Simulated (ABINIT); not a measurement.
# A GW chain in ABINIT: Mg2Ge (Fm-3m), part 2 of 3

Wanted: ground state, empty states, screening and self-energy for Mg2Ge (Fm-3m).

ABINIT 10.8.3; PBE and many-body steps on it, plane waves. Known limits of the many-body steps: not at the basis limit; mesh may overstate the screening; no spin-orbit coupling; coarse k mesh.

So far. Step 2 (Ground state): The gap is indirect, with the least direct gap 0.91 eV higher.

The database entry behind the starting cell differs from later determinations by our own check (0.1 to 0.3 % short, probably kX units), so it need not match the best structure at ambient conditions.

## Step 3: Bands along the symmetry lines

Level of this step: DFT, PBE, plane waves, norm-conserving pseudopotentials (ABINIT).

The cheap functional maps the bands first; the places of the edges decide which points the dearer methods must see.

run.abi

```
acell 3*1.0 Angstrom
rprim 
  -0.000000000000 3.189000000000 3.189000000000
  3.189000000000 -0.000000000000 3.189000000000
  3.189000000000 3.189000000000 -0.000000000000
ntypat 2
znucl 12 32
natom 3
typat 1 1 2
xred 
  0.250000000000 0.250000000000 0.250000000000
  0.750000000000 0.750000000000 0.750000000000
  0.000000000000 0.000000000000 0.000000000000
pp_dirpath "pseudos"
pseudos "Mg.upf, Ge.upf"
ecut 56
iscf -2
irdden 1
kptopt 0
nkpt 50
kpt 
  0.00000000 0.00000000 0.00000000
  0.06250000 0.00000000 0.06250000
  0.12500000 0.00000000 0.12500000
  0.18750000 0.00000000 0.18750000
  0.25000000 0.00000000 0.25000000
  0.31250000 0.00000000 0.31250000
  0.37500000 0.00000000 0.37500000
  0.43750000 0.00000000 0.43750000
  0.50000000 0.00000000 0.50000000
  0.51562500 0.03125000 0.51562500
  0.53125000 0.06250000 0.53125000
  0.54687500 0.09375000 0.54687500
  0.56250000 0.12500000 0.56250000
  0.57812500 0.15625000 0.57812500
  0.59375000 0.18750000 0.59375000
  0.60937500 0.21875000 0.60937500
  0.62500000 0.25000000 0.62500000
  0.37500000 0.37500000 0.75000000
  0.32812500 0.32812500 0.65625000
  0.28125000 0.28125000 0.56250000
  0.23437500 0.23437500 0.46875000
  0.18750000 0.18750000 0.37500000
  0.14062500 0.14062500 0.28125000
  0.09375000 0.09375000 0.18750000
  0.04687500 0.04687500 0.09375000
  0.00000000 0.00000000 0.00000000
  0.06250000 0.06250000 0.06250000
  0.12500000 0.12500000 0.12500000
  0.18750000 0.18750000 0.18750000
  0.25000000 0.25000000 0.25000000
  0.31250000 0.31250000 0.31250000
  0.37500000 0.37500000 0.37500000
  0.43750000 0.43750000 0.43750000
  0.50000000 0.50000000 0.50000000
  0.50000000 0.46875000 0.53125000
  0.50000000 0.43750000 0.56250000
  0.50000000 0.40625000 0.59375000
  0.50000000 0.37500000 0.62500000
  0.50000000 0.34375000 0.65625000
  0.50000000 0.31250000 0.68750000
  0.50000000 0.28125000 0.71875000
  0.50000000 0.25000000 0.75000000
  0.50000000 0.21875000 0.71875000
  0.50000000 0.18750000 0.68750000
  0.50000000 0.15625000 0.65625000
  0.50000000 0.12500000 0.62500000
  0.50000000 0.09375000 0.59375000
  0.50000000 0.06250000 0.56250000
  0.50000000 0.03125000 0.53125000
  0.50000000 0.00000000 0.50000000
istwfk *1
nband 28
nbdbuf 2
tolwfr 1e-08
nstep 40
prtwf 0
prtvol 0
indata_prefix "in"
outdata_prefix "out"
tmpdata_prefix "tmp"
```

Launch:

```bash
$ OMP_NUM_THREADS=1 mpirun -n 4 abinit run.abi > log
```

Numbers of over 12 decimals in the logs are rounded to 6 here.

The log of the run:

```text
.Version 10.8.3 of ABINIT. v10.8.2 released Aug 2026.

 Symmetries : space group Fm -3 m (#225); Bravais cF (face-center cubic)
[... echo of the input left out ...]
== DATASET  1 ==================================================================
-   mpi_nproc: 4, omp_nthreads: 1 (-1 if OMP is not activated)

--- !DatasetInfo
iteration_state: {dtset: 1, }
dimensions: {natom: 3, nkpt: 50, mband: 28, nsppol: 1, nspinor: 1, nspden: 1, mpw: 8801, }
cutoff_energies: {ecut:  56.0, pawecutdg:  -1.0, }
electrons: {nelect:   4.20000000E+01, charge:   0.00000000E+00, occopt:   1.00000000E+00, tsmear:   1.00000000E-02, }

 Real(R)+Recip(G) space primitive vectors, cartesian coordinates (Bohr,Bohr^-1):
 R(1)=  0.0000000  6.0263366  6.0263366  G(1)= -0.0829691  0.0829691  0.0829691
 R(2)=  6.0263366  0.0000000  6.0263366  G(2)=  0.0829691 -0.0829691  0.0829691
 R(3)=  6.0263366  6.0263366  0.0000000  G(3)=  0.0829691  0.0829691 -0.0829691
 Unit cell volume ucvol=  4.3771372E+02 bohr^3
 Angles (23,13,12)=  6.00000000E+01  6.00000000E+01  6.00000000E+01 degrees

 getcut: wavevector=  0.0000  0.0000  0.0000  ngfft=  60  60  60
         ecut(hartree)=     56.000   => boxcut(ratio)=   2.08989

--- Pseudopotential description ------------------------------------------------
- Mg Generated using ONCVPSP code by D. R. Hamann
- 12.00000  10.00000  171031                  znucl, zion, pspdat
12 -101130 1 -1 1510                          pspcod,pspxc,lmax,lloc,mmax
     nproj     2     2     0
  pspatm : epsatm=    9.22893308
         --- l  ekb(1:nproj) -->
             0    2.250005   -0.808630
             1   -6.469357   -2.503313
 pspatm: atomic psp has been read  and splines computed

- Ge Generated using ONCVPSP code by D. R. Hamann
- 32.00000  22.00000  171031                  znucl, zion, pspdat
12 -101130 2 -1 1560                          pspcod,pspxc,lmax,lloc,mmax
     nproj     2     2     2
  pspatm : epsatm=   22.66992952
         --- l  ekb(1:nproj) -->
             0    4.432229   -1.788817
[...]
pspatm: atomic psp has been read  and splines computed

--------------------------------------------------------------------------------

================================================================================
 prteigrs : about to open file out_EIG
 Non-SCF case, kpt    1 (  0.00000  0.00000  0.00000), residuals and eigenvalues=
  2.35E-09  4.38E-09  7.36E-09  5.46E-09  3.53E-09  2.22E-09  1.02E-09  3.43E-09
  4.06E-09  1.01E-09  1.17E-09  2.77E-09  4.21E-09  7.10E-09  6.06E-09  4.20E-09
  9.28E-09  6.59E-09  3.33E-09  4.63E-09  4.20E-09  4.90E-09  5.13E-09  2.75E-09
  6.72E-09  4.66E-09  7.78E-09  2.30E-08
 -5.8005E+00 -3.8574E+00 -3.8574E+00 -3.8574E+00 -2.6161E+00 -2.6160E+00
 -1.3952E+00 -1.3952E+00 -1.3952E+00 -1.3947E+00 -1.3947E+00 -1.3947E+00
 -6.8688E-01 -6.8688E-01 -6.8688E-01 -6.8622E-01 -6.8622E-01 -1.7647E-01
[...]
3.31E-09  9.70E-09  3.28E-06  3.31E-05
[...]
Non-SCF case, kpt    3 (  0.12500  0.00000  0.12500), residuals and eigenvalues=
[...]
Non-SCF case, kpt   49 (  0.50000  0.03125  0.53125), residuals and eigenvalues=
[...]
Non-SCF case, kpt   50 (  0.50000  0.00000  0.50000), residuals and eigenvalues=
[...]
-6.8694E-01 -6.8680E-01 -6.8680E-01 -6.8624E-01 -6.8617E-01 -1.1373E-01
  1.5313E-02  1.0813E-01  1.0813E-01  1.8738E-01  2.0239E-01  4.7361E-01
[...]
--- !ResultsGS
iteration_state: {dtset: 1, }
comment   : Summary of ground state results
lattice_vectors:
- [ -0.0000000,   6.0263366,   6.0263366, ]
- [  6.0263366,  -0.0000000,   6.0263366, ]
- [  6.0263366,   6.0263366,  -0.0000000, ]
lattice_lengths: [   8.52253,    8.52253,    8.52253, ]
lattice_angles: [ 60.000,  60.000,  60.000, ] # degrees, (23, 13, 12)
lattice_volume:   4.3771372E+02
convergence: {deltae:  0.000E+00, res2:  0.000E+00, residm:  9.992E-09, diffor:  0.000E+00, }
etotal    :  -3.98466811E+02
entropy   :   0.00000000E+00
fermie    :   1.82424901E-01
cartesian_stress_tensor: null
pressure_GPa: null
xred      :
- [  2.5000E-01,   2.5000E-01,   2.5000E-01, Mg]
- [  7.5000E-01,   7.5000E-01,   7.5000E-01, Mg]
- [  0.0000E+00,   0.0000E+00,   0.0000E+00, Ge]
cartesian_forces: null
force_length_stats: {min: null, max: null, mean: null, }

 Integrated electronic density in atomic spheres:
 ------------------------------------------------
 Atom  Sphere_radius  Integrated_density
[...]
================================================================================

 ----iterations are completed or convergence reached----

 Mean square residual over all n,k,spin=   45.605E-10; max=  99.918E-10
 reduced coordinates (array xred) for    3 atoms
[...]
0.750000000000      0.750000000000      0.750000000000
       0.000000000000      0.000000000000      0.000000000000

 cartesian coordinates (angstrom) at end:
[...]
length scales=  1.889726125908  1.889726125908  1.889726125908 bohr
              =  1.000000000000  1.000000000000  1.000000000000 angstroms
 prteigrs : about to open file out_EIG
 Eigenvalues (hartree) for nkpt=  50  k points:
 kpt#   1, nband= 28, wtk=  1.00000, kpt=  0.0000  0.0000  0.0000 (reduced coord)
[...]
kpt#   2, nband= 28, wtk=  1.00000, kpt=  0.0625  0.0000  0.0625 (reduced coord)
[...]
kpt#   3, nband= 28, wtk=  1.00000, kpt=  0.1250  0.0000  0.1250 (reduced coord)
[...]
kpt#  49, nband= 28, wtk=  1.00000, kpt=  0.5000  0.0313  0.5313 (reduced coord)
[...]
0.47397    0.49193    0.51232    0.52725
 kpt#  50, nband= 28, wtk=  1.00000, kpt=  0.5000  0.0000  0.5000 (reduced coord)
[...]
-1.39524   -1.39462   -1.39462   -1.39457   -0.68694   -0.68680   -0.68680   -0.68624
  -0.68617   -0.11373    0.01531    0.10813    0.10813    0.18738    0.20239    0.47361
   0.47361    0.51031    0.51442    0.52701

== END DATASET(S) ==============================================================
================================================================================

 -outvars: echo values of variables after computation  --------
            nband          28
             nkpt          50
          spgroup         225
 [... the other variables as echoed above ...]

 Calculation completed.
```

Run time: 38 s. Hardware: 4 MPI ranks of Intel Xeon 6975P-C (Granite Rapids), shared host; peak memory 0.54 GiB.

This step gave:

| Property | Result |
| --- | --- |
| gap | 0.1350 eV |
| k of the valence top | 0, 0, 0 |
| k of the conduction bottom | 0.5, 0, 0.5 |
| least direct gap | 1.045 eV |

The gap is 0.135 eV, as in the run before at this level.

The electronic bands at the labelled points (eV, zero at the top of the highest filled band):

```
    point  band 18  band 19  band 20  band 21  band 22  band 23  band 24  band 25
        Γ    -9.77     0.00     0.00     0.00     1.05     2.81     2.81     2.81
        X    -8.06    -4.55    -2.02    -2.02     0.14     0.54     7.92     7.92
        U    -8.08    -4.11    -3.52    -1.69     0.70     3.13     6.06     6.10
jump to K    -8.08    -4.11    -3.52    -1.69     0.70     3.13     6.06     6.10
        Γ    -9.77     0.00     0.00     0.00     1.05     2.81     2.81     2.81
        L    -8.52    -4.87    -0.74    -0.74     1.01     2.75     2.75     4.84
        W    -8.03    -3.69    -3.69    -2.72     2.78     3.73     3.78     3.78
        X    -8.06    -4.55    -2.02    -2.02     0.14     0.54     7.92     7.92
```

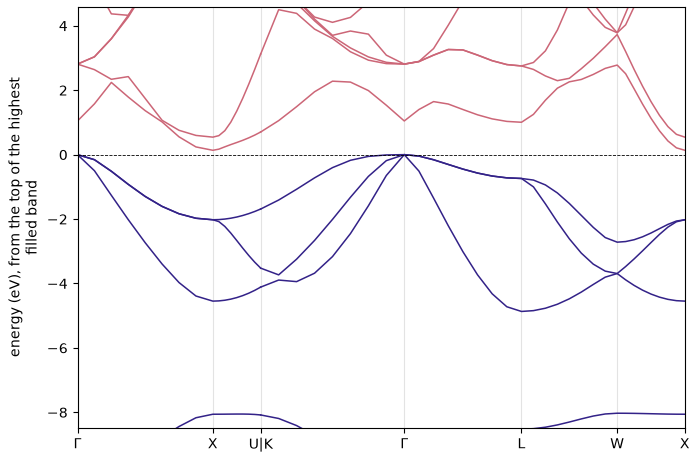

Electronic bands along the path; lines of filled and empty bands in two colours.

## Step 4: Empty states on the mesh, 4×4×4 mesh, 156 bands

The sums over transitions need many empty states on a uniform mesh; this step solves for them.

run.abi

```
acell 3*1.0 Angstrom
rprim 
  -0.000000000000 3.189000000000 3.189000000000
  3.189000000000 -0.000000000000 3.189000000000
  3.189000000000 3.189000000000 -0.000000000000
ntypat 2
znucl 12 32
natom 3
typat 1 1 2
xred 
  0.250000000000 0.250000000000 0.250000000000
  0.750000000000 0.750000000000 0.750000000000
  0.000000000000 0.000000000000 0.000000000000
pp_dirpath "pseudos"
pseudos "Mg.upf, Ge.upf"
ecut 56
ngkpt 4 4 4
nshiftk 1
shiftk 0 0 0
kptopt 1
chksymbreak 0
iscf -2
irdden 1
istwfk *1
nband 156
nbdbuf 14
tolwfr 1e-09
nstep 60
prtvol 0
indata_prefix "in"
outdata_prefix "out"
tmpdata_prefix "tmp"
```

The log of the run:

```text
.Version 10.8.3 of ABINIT. v10.8.2 released Aug 2026.

 Symmetries : space group Fm -3 m (#225); Bravais cF (face-center cubic)
[... echo of the input left out ...]
== DATASET  1 ==================================================================
-   mpi_nproc: 4, omp_nthreads: 1 (-1 if OMP is not activated)

--- !DatasetInfo
iteration_state: {dtset: 1, }
dimensions: {natom: 3, nkpt: 8, mband: 156, nsppol: 1, nspinor: 1, nspden: 1, mpw: 8801, }
cutoff_energies: {ecut:  56.0, pawecutdg:  -1.0, }
electrons: {nelect:   4.20000000E+01, charge:   0.00000000E+00, occopt:   1.00000000E+00, tsmear:   1.00000000E-02, }

 Real(R)+Recip(G) space primitive vectors, cartesian coordinates (Bohr,Bohr^-1):
 R(1)=  0.0000000  6.0263366  6.0263366  G(1)= -0.0829691  0.0829691  0.0829691
 R(2)=  6.0263366  0.0000000  6.0263366  G(2)=  0.0829691 -0.0829691  0.0829691
 R(3)=  6.0263366  6.0263366  0.0000000  G(3)=  0.0829691  0.0829691 -0.0829691
 Unit cell volume ucvol=  4.3771372E+02 bohr^3
 Angles (23,13,12)=  6.00000000E+01  6.00000000E+01  6.00000000E+01 degrees

 getcut: wavevector=  0.0000  0.0000  0.0000  ngfft=  60  60  60
         ecut(hartree)=     56.000   => boxcut(ratio)=   2.08989

--- Pseudopotential description ------------------------------------------------
- Mg Generated using ONCVPSP code by D. R. Hamann
- 12.00000  10.00000  171031                  znucl, zion, pspdat
12 -101130 1 -1 1510                          pspcod,pspxc,lmax,lloc,mmax
     nproj     2     2     0
  pspatm : epsatm=    9.22893308
         --- l  ekb(1:nproj) -->
             0    2.250005   -0.808630
             1   -6.469357   -2.503313
 pspatm: atomic psp has been read  and splines computed

- Ge Generated using ONCVPSP code by D. R. Hamann
- 32.00000  22.00000  171031                  znucl, zion, pspdat
12 -101130 2 -1 1560                          pspcod,pspxc,lmax,lloc,mmax
     nproj     2     2     2
  pspatm : epsatm=   22.66992952
         --- l  ekb(1:nproj) -->
             0    4.432229   -1.788817
[...]
pspatm: atomic psp has been read  and splines computed

--------------------------------------------------------------------------------

================================================================================
 prteigrs : about to open file out_EIG
 Non-SCF case, kpt    1 (  0.00000  0.00000  0.00000), residuals and eigenvalues=
  7.28E-10  2.17E-10  1.90E-10  1.17E-10  7.87E-10  2.31E-10  8.90E-11  1.66E-10
  1.08E-10  1.58E-10  1.20E-10  1.10E-10  3.25E-10  5.88E-10  1.63E-10  6.58E-10
  1.41E-10  2.07E-10  1.60E-10  3.11E-10  3.34E-10  3.59E-10  3.66E-10  1.91E-10
[...]
1.18E-06  4.32E-06  2.95E-05  2.94E-04
 -5.8005E+00 -3.8574E+00 -3.8574E+00 -3.8574E+00 -2.6161E+00 -2.6160E+00
 -1.3952E+00 -1.3952E+00 -1.3952E+00 -1.3947E+00 -1.3947E+00 -1.3947E+00
 -6.8688E-01 -6.8688E-01 -6.8688E-01 -6.8622E-01 -6.8622E-01 -1.7647E-01
[...]
3.0709E+00  3.0709E+00  3.0867E+00  3.0867E+00  3.0867E+00  3.1215E+00
  3.1215E+00  3.1760E+00  3.2419E+00  3.2419E+00  3.2419E+00  3.3508E+00
 prteigrs : prtvol=0 or 1, do not print more k-points.

--- !ResultsGS
iteration_state: {dtset: 1, }
comment   : Summary of ground state results
lattice_vectors:
- [ -0.0000000,   6.0263366,   6.0263366, ]
- [  6.0263366,  -0.0000000,   6.0263366, ]
- [  6.0263366,   6.0263366,  -0.0000000, ]
lattice_lengths: [   8.52253,    8.52253,    8.52253, ]
lattice_angles: [ 60.000,  60.000,  60.000, ] # degrees, (23, 13, 12)
lattice_volume:   4.3771372E+02
convergence: {deltae:  0.000E+00, res2:  0.000E+00, residm:  9.998E-10, diffor:  0.000E+00, }
etotal    :  -3.98466811E+02
entropy   :   0.00000000E+00
fermie    :   1.82424901E-01
cartesian_stress_tensor: null
pressure_GPa: null
xred      :
- [  2.5000E-01,   2.5000E-01,   2.5000E-01, Mg]
- [  7.5000E-01,   7.5000E-01,   7.5000E-01, Mg]
- [  0.0000E+00,   0.0000E+00,   0.0000E+00, Ge]
cartesian_forces: null
force_length_stats: {min: null, max: null, mean: null, }

 Integrated electronic density in atomic spheres:
 ------------------------------------------------
 Atom  Sphere_radius  Integrated_density
[...]
================================================================================

 ----iterations are completed or convergence reached----

 Mean square residual over all n,k,spin=   40.297E-11; max=  99.984E-11
 reduced coordinates (array xred) for    3 atoms
[...]
0.750000000000      0.750000000000      0.750000000000
       0.000000000000      0.000000000000      0.000000000000

 cartesian coordinates (angstrom) at end:
    1      1.594500     1.594500     1.594500
    2      4.783500     4.783500     4.783500
    3      0.000000     0.000000     0.000000
 length scales=  1.889726125908  1.889726125908  1.889726125908 bohr
              =  1.000000000000  1.000000000000  1.000000000000 angstroms
 prteigrs : about to open file out_EIG
 Eigenvalues (hartree) for nkpt=   8  k points:
 kpt#   1, nband=156, wtk=  0.01563, kpt=  0.0000  0.0000  0.0000 (reduced coord)
[...]
3.02395    3.02395    3.02395    3.03489    3.03489    3.06082    3.06082    3.07091
   3.07091    3.07091    3.08671    3.08671    3.08671    3.12148    3.12148    3.17605
   3.24190    3.24190    3.24193    3.35080
 prteigrs : prtvol=0 or 1, do not print more k-points.

== END DATASET(S) ==============================================================
================================================================================

 -outvars: echo values of variables after computation  --------
            nband         156
             nkpt           8
          spgroup         225
 [... the other variables as echoed above ...]

 Calculation completed.
```

Elapsed: 87 s, on 4 MPI ranks; peak memory 0.58 GiB.

This step gave:

```
gap                                                           : 0.1350 eV
k of the valence top                                          : 0, 0, 0
k of the conduction bottom                                    : 0.5, 0.5, 0
least direct gap                                              : 1.045 eV
k points computed                                             : 8
lowest point of the top converged band, above the valence top : 77.4586 eV
```

On this mesh the gap is 0.135 eV.

## Step 5: Screening, 4×4×4 mesh, 142 bands, screening to 130.6 eV

The RPA dielectric matrix is built and inverted for each q.

This step: RPA screening on PBE, plane waves, norm-conserving pseudopotentials.

Changes to run.abi since step 4:

```diff
@@ -21,10 +21,11 @@
 chksymbreak 0
-iscf -2
-irdden 1
 istwfk *1
-nband 156
-nbdbuf 14
-tolwfr 1e-09
-nstep 60
-prtvol 0
+occopt 1
+irdwfk 1
+optdriver 3
+nband 142
+ecuteps 4.8
+inclvkb 2
+awtr 1
+symchi 1
 indata_prefix "in"
```

The log of the run:

```text
.Version 10.8.3 of ABINIT. v10.8.2 released Aug 2026.

 Symmetries : space group Fm -3 m (#225); Bravais cF (face-center cubic)
[... echo of the input left out ...]
== DATASET  1 ==================================================================
-   mpi_nproc: 4, omp_nthreads: 1 (-1 if OMP is not activated)

--- !DatasetInfo
iteration_state: {dtset: 1, }
dimensions: {natom: 3, nkpt: 8, mband: 142, nsppol: 1, nspinor: 1, nspden: 1, mpw: 8801, }
cutoff_energies: {ecut:  56.0, pawecutdg:  -1.0, }
electrons: {nelect:   4.20000000E+01, charge:   0.00000000E+00, occopt:   1.00000000E+00, tsmear:   1.00000000E-02, }

 SCREENING: Calculation of the susceptibility and dielectric matrices

 Based on a program developped by R.W. Godby, V. Olevano, G. Onida, and L. Reining.
 Incorporated in ABINIT by V. Olevano, G.-M. Rignanese, and M. Torrent.
.Using double precision arithmetic ; gwpc =  8

[... cell and pseudopotentials left out ...]
--------------------------------------------------------------------------------

 ==== K-mesh for the wavefunctions ====
 Number of points in the irreducible wedge :     8
[... list of points left out ...]
 Together with 48 symmetry operations and time-reversal symmetry
 yields    64 points in the full Brillouin Zone.

 ==== Q-mesh for the screening function ====
 Number of points in the irreducible wedge :     8
[... list of points left out ...]
 Together with 48 symmetry operations and time-reversal symmetry
 yields    64 points in the full Brillouin Zone.

 setmesh: FFT mesh size selected  =    40x   40x   40
          total number of points  =        64000

 vcoul_init : cutoff-mode = AUXILIARY_FUNCTION
 q-points for optical limit:   1
     1)      0.000010    0.000020    0.000030

- screening: taking advantage of time-reversal symmetry
- Maximum band index for partially occupied states nbvw = 21
- Remaining bands to be divided among processors   nbcw = 121
- Number of bands treated by each node ~30

 Number of electrons calculated from density =   42.0000; Expected =   42.0000
 average of density, n =  0.095953
 r_s =    1.3550
 omega_plasma =   29.8803 [eV]

 calculating chi0 at frequencies [eV] :
  1    0.000000E+00    0.000000E+00
  2    0.000000E+00    2.988031E+01

--------------------------------------------------------------------------------
  q-point number  1        q = ( 0.000000, 0.000000, 0.000000) [r.l.u.]
--------------------------------------------------------------------------------
[... chi0 elements left out ...]
 For q-point:  0.000010 0.000020 0.000030
  dielectric constant =  37.3661
  dielectric constant without local fields =  41.9648

  Average fulfillment of the sum rule on Im[epsilon] for q-point    1 :     42.44  [%]
[... wings left out ...]
  q-point number  2        q = ( 0.250000, 0.000000, 0.000000) [r.l.u.]
--------------------------------------------------------------------------------
[... chi0 elements left out ...]
  Average fulfillment of the sum rule on Im[epsilon] for q-point    2 :     47.93  [%]

 [... 6 further q-points ...]
```

Wall time 2.1 min (4 MPI ranks); peak memory 2.4 GiB; 8.4 min of CPU time.

This step gave:

```yaml
eps_infinity_with_local_fields_on_this_mesh_along_the_program_s_q_direction: 37.37
the_same_without_local_fields: 41.96
plasma_frequency: 29.88 eV
plane_waves_in_the_screening_matrix: 229
```

Local fields lower ε∞ by 11 %.

[end of part 2 of 3]

[Paths, hosts, dates, memory and timing lines, banners, echoed tables and standing remarks are left out of the program output.]

[Logs are printed without paths, hosts, clocks, repeated set-up lines and the standing remarks that a program may print on its own settings, such as how far it seeks lower states.]

[Runs of the session that timed out or met a known fault of the program may be left out.]

[Hosts, paths, dates, database ids (printed as entryN), source tags and the programs' standing remarks are cut or masked in the printed files.]

[G0W0 gaps are taken among the corrected bands and points alone; a level outside them can change the order at an edge.]

[Where the unnamed code stands beside ABINIT at settings called matched, ABINIT's density can come from a denser mesh and the files from another edition; pairs whose starting gaps differed by over 0.03 eV were left out, so agreement reads better than it is.]
